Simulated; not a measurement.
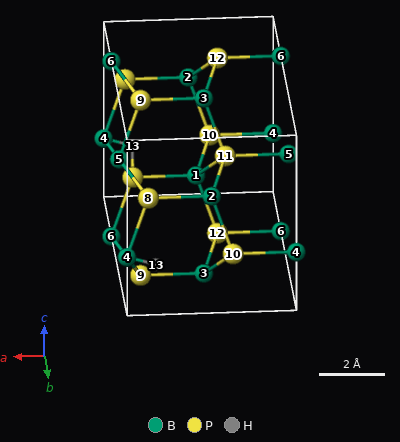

The input geometry (ball-and-stick view of the cell of the calculation, seen at an oblique angle; atoms are numbered from 1 in the order of the input).

**Single-point calculation, with input and output: B₆P₆H (charge +1)**

System: B₆P₆H (defect cell, 13 atoms in the cell, total charge +1).
Method: DFT PBEsol, scalar-relativistic, plane waves, PAW, no spin polarisation.

The structure derives from a Materials Project entry. Figures and captions count atoms from 1; the log counts them from 0 in places.

The program's output
```
Engine: dft, aarch64-unknown-linux-gnu
Pseudopotentials: kind: paw
Pseudopotential: B, paw, valence charge 3, recommended cutoff 420 eV (normal), B.paw
Pseudopotential: P, paw, valence charge 5, recommended cutoff 420 eV (normal), P.paw
Pseudopotential: H, paw, valence charge 1, recommended cutoff 420 eV (normal), H.paw
Functional definition: PBEsol
  exchange = pbesol_x
  correlation = pbesol_c
Crystal: 13 atoms, lattice volume = 138.513 Å³
Basis set: ecut = 420 eV, 2687 PW (Γ), exchange–correlation on 72×80×80 points (8 copies of the dense FFT grid, shifted against one another)
Bands: 37, of which v1, the nominal top of the filled ones, is band 24 counted from 1 (23 counted from 0)
Symmetry: 1 space group operations
Space group: P1 (ITA 1), of the structure as read, at distance tolerance 5.2e-5 Å
k-points: 76 of 144 (time reversal used)
Non-local potential: B, projectors of the file, l = 0: 2, l = 1: 2, l = 2: 1
Non-local potential: P, projectors of the file, l = 0: 2, l = 1: 2, l = 2: 2
Non-local potential: H, projectors of the file, l = 0: 2, l = 1: 1
PAW form: soft (Blöchl's): semilocal exchange-correlation on the pseudo side does not see the compensation charge
PAW frozen core: B, regenerated for the run's functional, and the local potential with it (the file was generated under x = pbe(κ = 0.804, μ = 0.2195149727645171), c = pbe(β = 0.06672455060314922))
PAW frozen core: P, regenerated for the run's functional, and the local potential with it (the file was generated under x = pbe(κ = 0.804, μ = 0.2195149727645171), c = pbe(β = 0.06672455060314922))
PAW one-centre angular grid: B, 110 points (default); XC on 64 Gauss nodes
PAW one-centre angular grid: P, 110 points (default); XC on 64 Gauss nodes
PAW one-centre angular grid: H, 110 points (default); XC on 64 Gauss nodes
Initial density: superposition of atomic densities (neutral atoms scaled as one to the charged cell's electrons: chi_scale 0, normalization atom), corrected by the library's trained network
Initial wavefunctions: pseudopotential atomic-orbital guess
Functional: x = pbesol(κ = 0.804, μ = 0.12345679012345678), c = pbesol(β = 0.046)
SCF iter   1: F=—  HF=-5382.613777 eV  |F-HF|=—  |Δ(HF+E_count)|=         —  Δρ=6.04e-3  dr2=1.19e-1  ethr=1.77e-3  ⟨swp⟩=7.1  Hψ=15656  notcnv=0  defer=99
preconditioner: auto → Resta (q_TF=auto, 2.287 Å⁻¹)  ε∞=5.0  [insulator: Δε(μ)=0.135 eV  Ē_g=10.910 eV  σ=0.050 eV  W_gap=0.94  n_scr=26 (ndim 8)  ℏωp=21.9 eV  f_vac=0.000  D(μ)=0.07/eV (n_scr^D=0)  ε∞_Penn≈5.0]
SCF iter   2: F=—  HF=-5382.583099 eV  |F-HF|=—  |Δ(HF+E_count)|=   3.07e-2  Δρ=3.22e-3  dr2=3.01e-2  ethr=2.47e-4  ⟨swp⟩=2.0  Hψ=3895  notcnv=0  defer=433
SCF iter   3: F=—  HF=-5382.573073 eV  |F-HF|=—  |Δ(HF+E_count)|=   1.00e-2  Δρ=5.72e-4  dr2=5.64e-4  ethr=6.28e-5  ⟨swp⟩=2.0  Hψ=4150  notcnv=0  defer=433
SCF iter   4: F=—  HF=-5382.572980 eV  |F-HF|=—  |Δ(HF+E_count)|=   9.35e-5  Δρ=1.59e-4  dr2=5.33e-5  ethr=1.17e-6  ⟨swp⟩=2.1  Hψ=3873  notcnv=0  defer=433
SCF iter   5: F=—  HF=-5382.572984 eV  |F-HF|=—  |Δ(HF+E_count)|=   4.23e-6  Δρ=4.23e-5  dr2=2.76e-6  ethr=1.11e-7  ⟨swp⟩=2.7  Hψ=4346  notcnv=0  defer=447
SCF iter   6: F=-5382.572985 eV  HF=-5382.572985 eV  |F-HF|=2.53e-8  |Δ(HF+E_count)|=   6.25e-7  Δρ=8.03e-6  dr2=8.21e-8  ethr=2.08e-10  ⟨swp⟩=16.2  Hψ=25044  notcnv=0
SCF 1 converged in 6 iterations: F = -5382.572985 eV  dr2 = 8.21e-8
  greatest PAW one-centre occupation: 0.774 electrons in one spin orbital (limit 2), on the P atom at site 6 (counted from 0), in its partial waves of l = 0
```

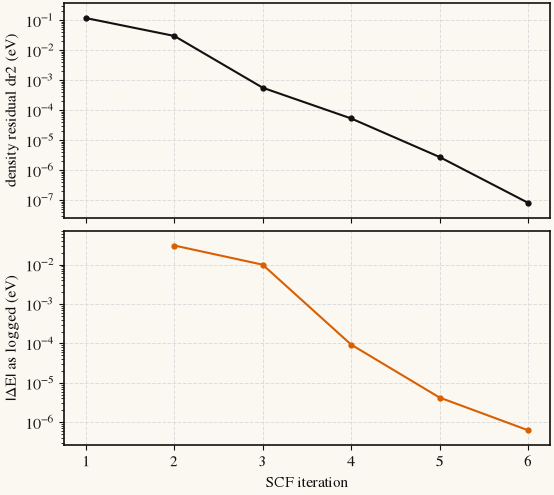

Convergence of the self-consistent field: density residual dr2 and size of the energy change against the SCF iteration. The residual falls at every step.

```
SCF converged after 6 iterations
Free energy (F): -5382.572985 eV
Harris-Foulkes:  -5382.572985 eV  (|F-HF|=2.53e-8)
Internal energy: -5382.572239 eV  (E = F + TS)
E sigma→0 (E₀):  -5382.572612 eV
Entropy (-TS):   -0.000746 eV (-0.057 meV/atom)
Fermi energy:    9.744037 eV
--- Per-component energies (eV) ---
  E_band       = 128.783620
  E_kinetic    = 737.975518
  E_local      = -429.089739  (includes V_loc(G=0)·N_el)
  E_nonlocal   = 271.433238
  E_hartree    = 107.880492
  E_xc         = -566.840872
  E_vxc        = -604.449745  (∫ρ·V_xc dr)
  E_paw        = -3778.180106  (= ΣΔE_a)
  E_vpaw       = -62.844895  (= ΣTr[D̂ρ^β])
  E_aug_tail   = -0.001588  (compensation charges beyond the density's cutoff)
  E_ewald      = -1726.114025
  E_core_change = 0.364842  (= ΣΔE_core)
  E_smearing   = -0.000746  (= −TS)
  E_closure    = -0.000000  (closes the sum)
  E_deformation_potential = 16.661011  (in the stress; not in F)
  Σ components = -5382.572985   (vs F -5382.572985, Δ=0.00e0)
--- Forces (eV/Å), atoms counted from 1 ---
  atom   1  B     -0.07501491     0.03572282    -0.29672718
  atom   2  B      0.00020056    -0.00236978    -0.37490251
  atom   3  B      0.04131301     0.01675884    -0.31785341
  atom   4  B     -2.50070469     4.18583117    13.87812939
  atom   5  B     -0.05351702     0.23843589     0.43015264
  atom   6  B     -0.20806906     0.14696762     0.42157809
  atom   7  P      2.10295430    -0.95854353    -0.27424069
  atom   8  P     -0.11512162     0.51327999    -0.26094672
  atom   9  P     -1.16366850    -0.29945577    -0.25797248
  atom  10  P      0.12296138    -0.22277829     0.25174848
  atom  11  P      0.03387718    -0.00098661     0.20335612
  atom  12  P      0.00256222    -0.02994945     0.20297694
  atom  13  H      1.81220362    -3.62287734   -13.60522695
  max |Σ_I F_I| component: 7.17e-5 eV/Å
--- Stress (GPa, compression-positive) ---
        8.621010      -0.931031      -2.064649
       -0.931031       7.698794       3.477857
       -2.064650       3.477858      17.574723
  P = ⅓ Tr σ = 11.2982 GPa (112.982 kbar)
--- Band table (eV; the first three rows and the last of 76) ---
  k-point 0: bands = ["-6.8224", "-3.8454", "-2.2364", "-1.9935", "-1.8046", "-1.4344", "-0.1739", "0.4348", "2.0814", "2.1226", "2.3920", "2.4961", "2.5651", "4.0797", "4.6180", "4.7471", "4.8770", "4.8900", "4.8973", "7.4000", "7.5469", "8.9486", "9.7067", "9.7749", "10.6210", "10.6883", "11.3185", "12.4332", "12.4808", "13.0912", "15.1743", "15.5145", "15.6227", "16.9203", "17.1307", "17.3025", "17.3230"]
  k-point 1: bands = ["-6.7040", "-3.9080", "-2.6962", "-2.4504", "-1.5433", "-1.0524", "-0.2645", "0.5000", "1.6973", "2.3146", "2.5757", "2.7517", "3.1131", "3.7142", "4.0738", "5.0157", "5.3130", "5.5368", "5.5850", "6.5621", "7.0672", "8.6960", "9.0642", "9.4131", "10.9794", "11.1262", "11.5841", "12.4704", "12.8496", "13.5983", "14.4614", "15.2521", "15.6057", "15.8588", "16.0228", "16.2971", "16.4282"]
  k-point 2: bands = ["-6.3944", "-4.3283", "-3.0013", "-2.7442", "-1.5807", "-1.1508", "0.0110", "0.8193", "1.4241", "2.1246", "2.8363", "3.3630", "3.4830", "4.1788", "4.5553", "4.7761", "5.3359", "5.9761", "6.2770", "6.5351", "6.9167", "7.3905", "8.2864", "8.6277", "11.2039", "11.9236", "12.3400", "12.5057", "12.7805", "13.2498", "14.1782", "14.5136", "15.0103", "15.1965", "15.4552", "15.7177", "15.7806"]
  k-point 75: bands = ["-5.8555", "-3.8805", "-3.5973", "-3.3998", "-2.5216", "-1.8475", "-0.5296", "0.8803", "2.3734", "3.4911", "3.8205", "3.8684", "4.4982", "5.4367", "5.5622", "5.7960", "5.8678", "5.9954", "6.1305", "6.2459", "6.3544", "6.4298", "6.4655", "6.5758", "10.5626", "12.0012", "12.2074", "12.4287", "13.0139", "13.4275", "13.5504", "13.6892", "13.8756", "14.7206", "14.7635", "14.8406", "15.7467"]
```

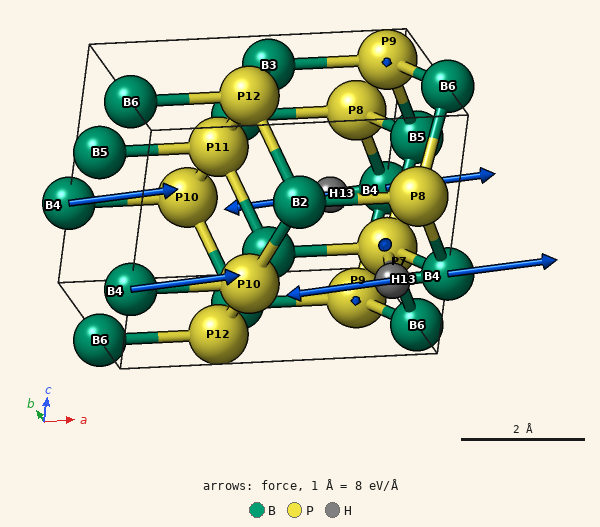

Forces on the atoms as blue arrows (ball-and-stick view of the cell of the calculation, seen slightly off an axis; atoms are numbered from 1 in the order of the input); the smallest are left out. The largest act on B4 (14.71 eV/Å); H13 (14.20 eV/Å). The geometry is not a stationary point of this energy.

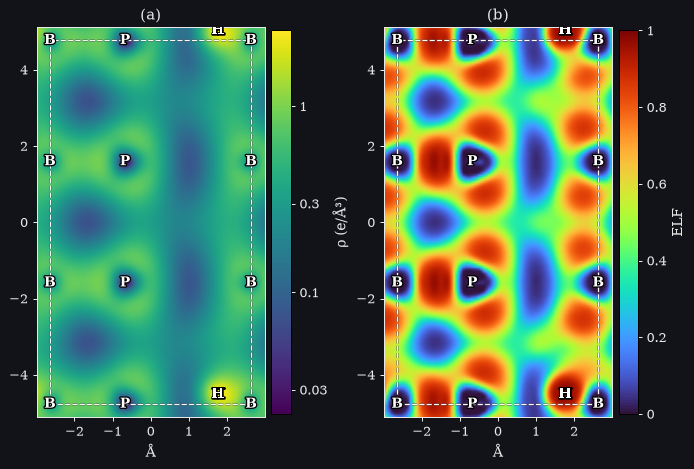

(a) valence pseudo-density; (b) ELF on the (011) plane of the calculation cell. B–P (1.97 Å): the density is about 0.82 e/Å³ at the midpoint; the ELF peaks at about 0.95 between the atoms, as expected for localised, shared-pair bonding. Away from the nuclei the density in this plane falls to 0.07 e/Å³ at its lowest. Core electrons are frozen (PAW), so the fields are smoothed inside the atomic spheres.

This output came from the following input.

The input
```yaml
crystal:
  lattice:
    - [0.0, 0.0, 5.2744374064]
    - [4.7689499976, -2.7533545648, 0.0]
    - [0.0, 5.5067091297, 0.0]
  atoms:
    - { symbol: B, position: [0.5004522514, 0.3333333333, 0.3333333333] }
    - { symbol: B, position: [0.5004522514, 0.0, 0.6666666667] }
    - { symbol: B, position: [0.5004522514, 0.6666666667, 1.0] }
    - { symbol: B, position: [0.0004522514, 1.0, 0.3333333333] }
    - { symbol: B, position: [0.0004522514, 0.6666666667, 0.6666666667] }
    - { symbol: B, position: [0.0004522514, 0.3333333333, 1.0] }
    - { symbol: P, position: [0.8745477486, 0.3333333333, 0.3333333333] }
    - { symbol: P, position: [0.8745477486, 0.0, 0.6666666667] }
    - { symbol: P, position: [0.8745477486, 0.6666666667, 1.0] }
    - { symbol: P, position: [0.3745477486, 1.0, 0.3333333333] }
    - { symbol: P, position: [0.3745477486, 0.6666666667, 0.6666666667] }
    - { symbol: P, position: [0.3745477486, 0.3333333333, 1.0] }
    - { symbol: H, position: [-0.1662144153, 1.0277777778, 0.3055555556] }
total_charge: 1
basis:
  ecutwfc: 420
kpoints:
  mp_grid: { grid: [4, 6, 6] }
hamiltonian:
  xc: pbesol
  pseudopotentials: { kind: paw }
scf:
  occupations: { method: gaussian, width: 0.05 }
output:
  forces: true
  stress: true
  eigenvalues: true
  write_density: true
  write_potential: true
  elf: true
  volumetric_format: npy
```

Launched with:
```bash
dft run input.yaml --threads 4 --pin off --max-ram 8192MiB --backend cpu --events-out ev --progress --plain --runs-dir out
```

Key numbers

```tsv
quantity	value
outcome	converged
electrons treated	48
free energy	−5382.5730 eV
Fermi energy	9.744 eV
gap on the k-point mesh	none (metallic)
pressure	11.30 GPa
largest force (length of the vector)	14.710 eV/Å
hardware	4 threads of Arm Neoverse N1, 98 GiB of memory available, shared host
wall time	23 s (CPU time 89 s)
peak memory	0.61 GiB
```
